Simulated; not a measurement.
## Anharmonic phonons and stability of BAs (F-43m)

How do the phonons of BAs change with temperature at fixed cell?

Program: an electronic-structure code. Level of theory: DFT LDA, scalar-relativistic, plane waves, PAW; PAW set soft_1. Results are calculated unless marked as measured.

**1. The starting structure**

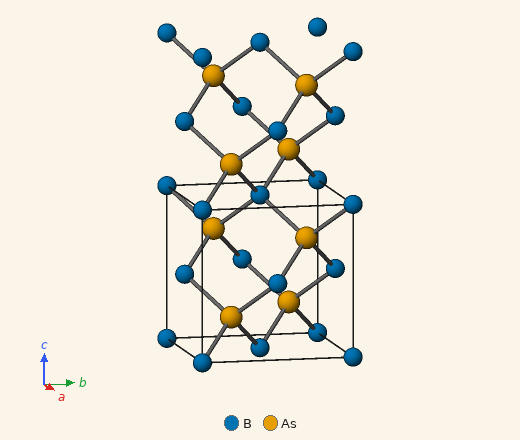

Start, viewed slightly off an axis; boron blue, arsenic orange. 1×1×2 cells are drawn. This picture shows the conventional cell, with its axes. Bonds to atoms that aren't drawn are left out. Some periodic images of atoms are drawn too.

As a file:

```cif
data_structure
_symmetry_space_group_name_H-M 'P 1'
_symmetry_Int_Tables_number 1
_cell_length_a 3.3778
_cell_length_b 3.3778
_cell_length_c 3.3778
_cell_angle_alpha 60.000
_cell_angle_beta 60.000
_cell_angle_gamma 60.000
_cell_volume 27.25
loop_
_atom_site_label
_atom_site_type_symbol
_atom_site_fract_x
_atom_site_fract_y
_atom_site_fract_z
_atom_site_occupancy
B1 B 0.00000 0.00000 0.00000 1
As2 As 0.25000 0.25000 0.25000 1
```

**2. A first coarse run**

Before spending time, one coarse run tells the gap and the pressure of the starting cell.

input.yaml

```yaml
crystal:
  lattice:
    - [0.0, 2.3885, 2.3885]
    - [2.3885, 0.0, 2.3885]
    - [2.3885, 2.3885, 0.0]
  atoms:
    - { symbol: B, position: [0.0, 0.0, 0.0] }
    - { symbol: As, position: [0.25, 0.25, 0.25] }
kpoints:
  mp_grid: { grid: [6, 6, 6] }
hamiltonian:
  xc: lda
  pseudopotentials: { kind: paw, paw: { folder: soft_1 }, xc_functional: pbe }
scf:
  occupations: { method: gaussian, width: 0.1 }
  lower_state_search: "off"
output:
  forces: true
  stress: true
  eigenvalues: true
```

Run with:

```bash
> dft run input.yaml --threads 8 --pin off --max-ram 16384MiB --backend cpu --events-out ev --progress --plain --runs-dir out
```

Numbers of over 12 decimals in the logs are rounded to 6 here.

What it wrote:

```text
Engine: dft, aarch64-unknown-linux-gnu
Pseudopotentials: kind: paw
Pseudopotential: B, paw, valence charge 3, recommended cutoff 420 eV (normal), soft_1/B.paw
Pseudopotential: As, paw, valence charge 15, recommended cutoff 420 eV (normal), soft_1/As.paw
Functional definition: SPW92
  exchange = slater_x
  correlation = pw_c
Crystal: 2 atoms, lattice volume = 27.252 Å³
Basis set: ecut = 420 eV, 531 PW (Γ)
Bands: 13, of which v1, the nominal top of the filled ones, is band 9 counted from 1 (8 counted from 0)
Symmetry: 24 space group operations
Space group: F-43m (ITA 216), of the structure as read, at distance tolerance 3.0e-5 Å
k-points: 16 of 216 (time reversal used)
Non-local potential: B, projectors of the file, l = 0: 2, l = 1: 2, l = 2: 1
Non-local potential: As, projectors of the file, l = 0: 2, l = 1: 2, l = 2: 3, l = 3: 1
PAW form: soft (Blöchl's): semilocal exchange-correlation on the pseudo side does not see the compensation charge
PAW frozen core: B, regenerated for the run's functional, and the local potential with it (the file was generated under x = pbe(κ = 0.804, μ = 0.219515), c = pbe(β = 0.066725))
PAW frozen core: As, regenerated for the run's functional, and the local potential with it (the file was generated under x = pbe(κ = 0.804, μ = 0.219515), c = pbe(β = 0.066725))
PAW one-centre angular grid: B, 110 points (default); XC on 64 Gauss nodes
PAW one-centre angular grid: As, 590 points (default); XC on 64 Gauss nodes
Initial density: superposition of atomic densities (chi_scale 0.1, normalization cell, long waves kept (reshape's long-wave potential 0.00 eV rms))
Initial wavefunctions: pseudopotential atomic-orbital guess
Functional: x = slater, c = lda
SCF iter   1: F=—  HF=-4924.163078 eV  |F-HF|=—  |Δ(HF+E_count)|=         —  Δρ=7.51e-2  dr2=1.99e0  ethr=3.10e-3  ⟨swp⟩=5.0  Hψ=1144  notcnv=0
preconditioner: auto → none  [insulator: Δε(μ)=1.845 eV  Ē_g=12.427 eV  σ=0.100 eV  W_gap=1.00  n_scr=8 (ndim 8)  ℏωp=20.1 eV  f_vac=0.000  D(μ)=0.00/eV (n_scr^D=0)  ε∞_Penn≈3.6]
SCF iter   2: F=—  HF=-4923.554596 eV  |F-HF|=—  |Δ(HF+E_count)|=   6.08e-1  Δρ=2.51e-2  dr2=1.53e-1  ethr=3.10e-3  ⟨swp⟩=2.8  Hψ=481  notcnv=0
SCF iter   3: F=—  HF=-4923.511359 eV  |F-HF|=—  |Δ(HF+E_count)|=   4.32e-2  Δρ=1.02e-2  dr2=1.94e-2  ethr=8.50e-4  ⟨swp⟩=2.2  Hψ=349  notcnv=0
SCF iter   4: F=—  HF=-4923.507710 eV  |F-HF|=—  |Δ(HF+E_count)|=   3.65e-3  Δρ=4.31e-3  dr2=3.97e-3  ethr=1.08e-4  ⟨swp⟩=2.6  Hψ=398  notcnv=0
SCF iter   5: F=—  HF=-4923.506427 eV  |F-HF|=—  |Δ(HF+E_count)|=   1.28e-3  Δρ=1.04e-3  dr2=1.97e-4  ethr=2.21e-5  ⟨swp⟩=2.2  Hψ=355  notcnv=0
SCF iter   6: F=—  HF=-4923.506392 eV  |F-HF|=—  |Δ(HF+E_count)|=   3.49e-5  Δρ=1.27e-4  dr2=2.42e-6  ethr=1.09e-6  ⟨swp⟩=2.2  Hψ=354  notcnv=0
SCF iter   7: F=—  HF=-4923.506392 eV  |F-HF|=—  |Δ(HF+E_count)|=   7.97e-8  Δρ=6.87e-6  dr2=7.69e-9  ethr=5.56e-10  ⟨swp⟩=4.2  Hψ=1009  notcnv=0
SCF iter   8: F=-4923.506392 eV  HF=-4923.506392 eV  |F-HF|=2.73e-12  |Δ(HF+E_count)|=   1.50e-9  Δρ=3.16e-7  dr2=1.44e-11  ethr=4.27e-11  ⟨swp⟩=2.0  Hψ=636  notcnv=0
SCF 1 converged in 8 iterations: F = -4923.506392 eV  dr2 = 1.44e-11
  greatest PAW one-centre occupation: 0.999 electrons in one spin orbital (limit 2), on the As atom at site 1 (counted from 0), in its partial waves of l = 2
SCF converged after 8 iterations
Free energy (F): -4923.506392 eV
Harris-Foulkes:  -4923.506392 eV  (|F-HF|=2.73e-12)
Internal energy: -4923.506392 eV  (E = F + TS)
E sigma→0 (E₀):  -4923.506392 eV
Fermi energy:    11.030930 eV
--- Per-component energies (eV) ---
  E_band       = -223.931862
  E_kinetic    = 147.411370
  E_local      = -1962.038712  (includes V_loc(G=0)·N_el)
  E_nonlocal   = -380.089799
  E_hartree    = 1103.164599
  E_xc         = -102.999672
  E_vxc        = -112.753862  (∫ρ·V_xc dr)
  E_paw        = -2005.300244  (= ΣΔE_a)
  E_vpaw       = -122.789993  (= ΣTr[D̂ρ^β])
  E_aug_tail   = -0.000001  (compensation charges beyond the density's cutoff)
  E_ewald      = -1725.774997
  E_core_change = 2.121063  (= ΣΔE_core)
  E_smearing   = -0.000000  (= −TS)
  E_closure    = -0.000000  (closes the sum)
  Σ components = -4923.506392   (vs F -4923.506392, Δ=0.00e0)
--- Forces (eV/Å), atoms counted from 1 ---
  atom   1  B      0.00000000     0.00000000    -0.00000000
  atom   2  As     0.00000000    -0.00000000     0.00000000
  max |Σ_I F_I| component: 6.03e-16 eV/Å
--- Stress (GPa, compression-positive) ---
       -3.930226      -0.000000      -0.000000
        0.000000      -3.930226       0.000000
       -0.000000       0.000000      -3.930226
  P = ⅓ Tr σ = -3.9302 GPa (-39.302 kbar)
--- Band table (eV; the first three rows and the last of 16) ---
  k-point 0: bands = [... 5 lower, -4.9721, 10.4195, 10.4195, 10.4195, 13.6693, 13.6693, 13.6693, 15.0634]
  k-point 1: bands = [... 5 lower, -4.5214, 7.4717, 9.7394, 9.7394, 13.6790, 14.5532, 14.5532, 17.0115]
  k-point 2: bands = [... 5 lower, -3.2636, 3.7041, 8.9082, 8.9082, 13.2552, 15.2228, 15.2228, 18.9712]
  k-point 15: bands = [... 5 lower, -0.7422, 2.3431, 5.2646, 5.4578, 14.1740, 14.3180, 19.0363, 19.2023]
```

It took 0.29 s on 8 threads of Arm Neoverse V2, shared host; peak memory 0.28 GiB.

In the SCF lines HF is the Harris–Foulkes energy and dr2 the Hartree energy of the density residual, in eV; the loop may stop once dr2 is under the threshold and the program's other checks hold. Hψ counts applications of the Hamiltonian.

A gap read on the k-mesh alone can miss the band edges.

This step gave:

```yaml
pressure: -3.930 GPa
gap_on_the_k_mesh: 1.228 eV
volume_per_atom: 13.63 Å³/atom
```

The start is under -3.9 GPa at this level and looks like an insulator or semiconductor on this mesh.

**3. Relaxation**

The vibrations must be taken about the equilibrium of this functional, not about the starting cell, so the structure is relaxed.

input.yaml, the sections that differ from step 2:

```yaml
kpoints:
  mp_grid: { grid: [10, 10, 10] }
scf:
  occupations: { method: gaussian, width: 0.02 }
  lower_state_search: "off"
relax:
  adjacent_minimum: "off"
  f_tol: 0.005
  max_steps: 80
  cell: { stress_tol: 0.05 }
# crystal, hamiltonian, output: as in step 2
```

What it wrote:

```text
[...]
Crystal: 2 atoms, lattice volume = 27.252 Å³
Basis set: ecut = 420 eV, 531 PW (Γ)
Bands: 13, of which v1, the nominal top of the filled ones, is band 9 counted from 1 (8 counted from 0)
Symmetry: 24 space group operations
[...]
k-points: 47 of 1000 (time reversal used)
[...]
SCF iter   1: F=—  HF=-4924.176128 eV  |F-HF|=—  |Δ(HF+E_count)|=         —  Δρ=7.48e-2  dr2=1.97e0  ethr=3.10e-3  ⟨swp⟩=5.7  Hψ=3445  notcnv=0
[...]
SCF iter   8: F=-4923.525253 eV  HF=-4923.525253 eV  |F-HF|=6.37e-12  |Δ(HF+E_count)|=   1.29e-9  Δρ=3.28e-7  dr2=1.40e-11  ethr=3.95e-11  ⟨swp⟩=2.0  Hψ=1860  notcnv=0
SCF 1 converged in 8 iterations: F = -4923.525253 eV  dr2 = 1.40e-11
[...]
relax step   1: F+E_penalty+E_count = -4923.52525330 eV  Δ(F+E_penalty+E_count) = +0.000e0 eV  max|allowed force component| = 2.151e-16 eV/Å  Δτ_max = 0.0000 Å  P = -3.962 GPa  Ω = 27.252 Å³  (8 SCF iters, dr2 threshold 1.00e-7 eV, accepted)
Crystal: 2 atoms, lattice volume = 26.690 Å³
[...]
iter 1 solved again at ethr=2.43e-5 eV; its pass at ethr=3.10e-3 eV (dr2=4.38e-3 eV) is discarded
[...]
SCF iter   5: F=-4923.534555 eV  HF=-4923.534555 eV  |F-HF|=2.07e-8  |Δ(HF+E_count)|=   5.17e-7  Δρ=1.75e-5  dr2=5.19e-8  ethr=1.11e-9  ⟨swp⟩=5.4  Hψ=2882  notcnv=0
SCF 2 converged in 5 iterations: F = -4923.534555 eV  dr2 = 5.19e-8
relax step   2: F+E_penalty+E_count = -4923.53455472 eV  Δ(F+E_penalty+E_count) = -9.301e-3 eV  max|allowed force component| = 6.708e-17 eV/Å  Δτ_max = 0.0000 Å  P = -1.101 GPa  Ω = 26.690 Å³  energy of the carried Pulay correction = +3.259e-4 eV  (5 SCF iters, dr2 threshold 2.00e-7 eV, accepted)
Crystal: 2 atoms, lattice volume = 26.480 Å³
[...]
SCF iter   5: F=-4923.535372 eV  HF=-4923.535372 eV  |F-HF|=3.07e-9  |Δ(HF+E_count)|=   9.86e-8  Δρ=7.51e-6  dr2=1.04e-8  ethr=1.11e-9  ⟨swp⟩=5.0  Hψ=2810  notcnv=0
SCF 3 converged in 5 iterations: F = -4923.535372 eV  dr2 = 1.04e-8
relax step   3: F+E_penalty+E_count = -4923.53537246 eV  Δ(F+E_penalty+E_count) = -8.177e-4 eV  max|allowed force component| = 6.679e-17 eV/Å  Δτ_max = 0.0000 Å  P = +0.050 GPa  Ω = 26.480 Å³  energy of the carried Pulay correction = +4.495e-4 eV  (5 SCF iters, dr2 threshold 2.00e-7 eV, accepted)
[...]
SCF iter   5: F=-4923.534962 eV  HF=-4923.534962 eV  |F-HF|=5.46e-12  |Δ(HF+E_count)|=  4.73e-11  Δρ=2.79e-7  dr2=3.29e-12  ethr=1.00e-12  ⟨swp⟩=5.3  Hψ=2288  notcnv=0
SCF 4 converged in 5 iterations: F = -4923.534962 eV  dr2 = 3.29e-12
relax step   4: F+E_penalty+E_count = -4923.53496194 eV  Δ(F+E_penalty+E_count) = +4.105e-4 eV  max|allowed force component| = 7.922e-17 eV/Å  Δτ_max = 0.0000 Å  P = +0.030 GPa  Ω = 26.480 Å³  stress off target by 3.05e-2 GPa  SCF on the basis re-selected at this cell (its energy is not comparable with the rows above)  (5 SCF iters)
basis re-selected at this cell: Δ(F+E_penalty+E_count) = +4.105e-4 eV, ΔP = -0.019 GPa vs the last step (what re-selecting the basis moved, of the pressure what is left beyond the Pulay correction that the steps carried, after the strain that the cell walked since its last selection, with what the two solves' SCF thresholds leave and, on support functions, any second-order correction that the steps lacked; it is no m [...]
SCF converged after 5 iterations
Free energy (F): -4923.534962 eV
[...]
Internal energy: -4923.534962 eV  (E = F + TS)
E sigma→0 (E₀):  -4923.534962 eV
Fermi energy:    11.416131 eV
[...]
--- Stress (GPa, compression-positive) ---
        0.030488      -0.000000       0.000000
        0.000000       0.030488       0.000000
        0.000000       0.000000       0.030488
  P = ⅓ Tr σ = 0.0305 GPa (0.305 kbar)
--- Band table (eV; the first three rows and the last of 47) ---
  k-point 0: bands = [... 5 lower, -4.7887, 10.8638, 10.8638, 10.8638, 14.1535, 14.1535, 14.1535, 15.8767]
  k-point 1: bands = [... 5 lower, -4.6210, 9.4565, 10.5528, 10.5528, 14.3424, 14.5618, 14.5618, 16.6913]
  k-point 2: bands = [... 5 lower, -4.1257, 7.0528, 9.9637, 9.9637, 14.1777, 15.2925, 15.2925, 18.2135]
  k-point 46: bands = [... 5 lower, -0.3715, 2.7436, 5.3306, 5.5883, 15.3778, 15.7239, 18.8422, 18.8445]
--- Relaxed structure (3 steps of the walk, 3 accepted, 1 SCFs on fresh bases) ---
  F+E_penalty+E_count = -4923.53496194 eV   max|allowed force component| = 7.922e-17 eV/Å   (the final SCF, on the basis selected at the relaxed cell)
  cell:  # Å, volume = 26.4799 Å³
    - [0, 2.365713, 2.365713]
    - [2.365713, 0, 2.365713]
    - [2.365713, 2.365713, 0]
  atoms:
    - { symbol: B, position: [0, 0, 0] }
    - { symbol: As, position: [0.25, 0.25, 0.25] }
```

It took 1.3 s on 8 threads; peak memory 0.34 GiB; 7.1 s of CPU time.

Step by step:

| step | energy less that of the first step (eV) | largest force component (eV/Å) | pressure (GPa) | volume (Å³) |
| --- | --- | --- | --- | --- |
| 1 | 0.0000 | 0.0000 | -3.96 | 27.25 |
| 2 | -0.0093 | 0.0000 | -1.10 | 26.69 |
| 3 | -0.0101 | 0.0000 | 0.05 | 26.48 |
| 4* | -0.0097 | 0.0000 | 0.03 | 26.48 |

Relaxation steps marked * repeat the geometry before them on a plane-wave basis chosen anew for their cell, so energy and pressure can jump there.

Forces are held to the 24 operations that the run works with; a distortion that breaks them can't arise in this run.

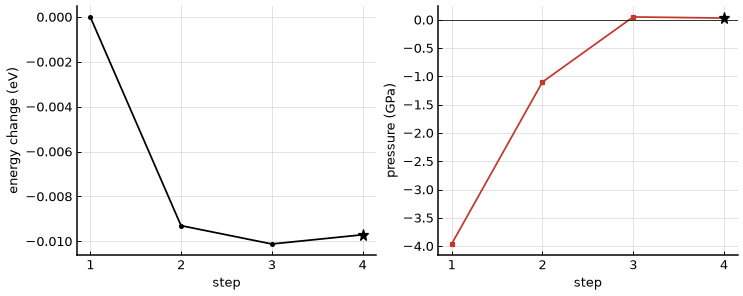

Energy and pressure along the relaxation. Stars mark steps on a basis chosen anew.

| conventional cell, symmetrised | before | after | change |
| --- | --- | --- | --- |
| a (Å) | 4.777 | 4.731 | -1.0 % |
| b (Å) | 4.777 | 4.731 | -1.0 % |
| c (Å) | 4.777 | 4.731 | -1.0 % |
| volume (Å³/atom) | 13.63 | 13.24 | -2.8 % |

The relaxed structure:

```xyz
2
Lattice="0.0000 2.3657 2.3657 2.3657 0.0000 2.3657 2.3657 2.3657 0.0000" Properties=species:S:1:pos:R:3 pbc="T T T"
B     0.0000    0.0000    0.0000
As    1.1829    1.1829    1.1829
```

This step gave:

| Property | Result |
| --- | --- |
| pressure | 0.03049 GPa |
| gap on the k-mesh | 1.105 eV |
| volume per atom | 13.24 Å³/atom |

The relaxation ends with a pressure of 0.03 GPa.

**4. Relaxing to small residual forces and stress**

The thresholds are tightened for a last relaxation ahead of the phonons, and where mesh or smearing change with them the cell follows.

input.yaml, the sections that differ from step 3:

```yaml
crystal:
  lattice:
    - [0.0, 2.3657126514, 2.3657126514]
    - [2.3657126514, 0.0, 2.3657126514]
    - [2.3657126514, 2.3657126514, 0.0]
  atoms:
    - { symbol: B, position: [0.0, 0.0, 0.0] }
    - { symbol: As, position: [0.25, 0.25, 0.25] }
scf:
  occupations: { method: fixed }
  lower_state_search: "off"
relax:
  adjacent_minimum: "off"
  f_tol: 0.001
  max_steps: 60
  cell: { stress_tol: 0.01 }
# kpoints, hamiltonian, output: as in step 3
```

What it wrote:

```text
[...]
Crystal: 2 atoms, lattice volume = 26.480 Å³
Basis set: ecut = 420 eV, 531 PW (Γ)
Bands: 13, of which v1, the nominal top of the filled ones, is band 9 counted from 1 (8 counted from 0)
Symmetry: 24 space group operations
[...]
k-points: 47 of 1000 (time reversal used)
[...]
k-point 46: bands = [... 5 lower, -0.3733, 2.7420, 5.3292, 5.5868, 15.3754, 15.7211, 18.8390, 18.8414]
--- Relaxed structure (2 steps of the walk, 2 accepted, 1 SCFs on fresh bases) ---
[...]
cell:  # Å, volume = 26.4838 Å³
    - [0, 2.365828, 2.365828]
    - [2.365828, 0, 2.365828]
    - [2.365828, 2.365828, 0]
  atoms:
    - { symbol: B, position: [0, 0, 0] }
    - { symbol: As, position: [0.25, 0.25, 0.25] }
[key lines of the parts left out:]
SCF converged after 5 iterations
Free energy (F): -4923.534960 eV
Fermi energy:    10.861433 eV
P = ⅓ Tr σ = 0.0089 GPa (0.089 kbar)
```

Wall time 0.92 s (8 threads); peak memory 0.33 GiB; 5 s of CPU time.

Little changed from the start: no atom moved by 0.005 Å and no cell edge by 0.1 %.

This step gave:

```yaml
pressure: 0.008908 GPa
```

The residual pressure is 0.0089 GPa, small enough for phonons.

**5. A faulty attempt**

This input was changed on purpose, to see how the program answers.

input.yaml

```yaml
crystal:
  lattice:
    - [0.0, 2.3658283877, 2.3658283877]
    - [2.3658283877, 0.0, 2.3658283877]
    - [2.3658283877, 2.3658283877, 0.0]
  atoms:
    - { symbol: B, position: [0.0, 0.0, 0.0] }
    - { symbol: As, position: [0.25, 0.25, 0.25] }
kpoints:
  mp_grid: { grid: [8, 8, 8] }
hamiltonian:
  xc: lda
  pseudopotentials: { kind: paw, paw: { folder: soft_1 }, xc_functional: pbe }
scf:
  occupations: { method: fixed }
  lower_state_search: "off"
  max_iter: 100
output:
  eigenvalues: true
phonons:
  method: dfpt
  qmesh: [2, 2, 2]
  self_consistent: { temperatures: [300] }
```

What it wrote:

```text
Error: invalid value for `phonons.self_consistent`: set with method: dfpt — the frames of phonons at temperature are drawn about the supercell of the finite-displacement method, which dfpt does not build; remove self_consistent or use method: fd, without the keys that are dfpt's alone (method's entry in the input reference names them)
```

The job ended after 0.02 s (8 threads; peak memory 0.031 GiB).

The program refused the input before any cycle.

The program's message: “Error: invalid value for `phonons.self_consistent`: set with method: dfpt — the frames of phonons at temperature are drawn about the supercell of the finite-displacement method, which dfpt does not bu …”

The fault put into the input: phonons at temperature asked of linear response.

[end of part 1 of 2]

[Logs are printed without paths, hosts, clocks, repeated set-up lines and the standing remarks that a program may print on its own settings, such as how far it seeks lower states.]

[Hosts, paths, dates, database ids (printed as entryN), source tags and the programs' standing remarks are cut or masked in the printed files.]

[A step with changed settings may run another functional than the one named; its input shows which.]
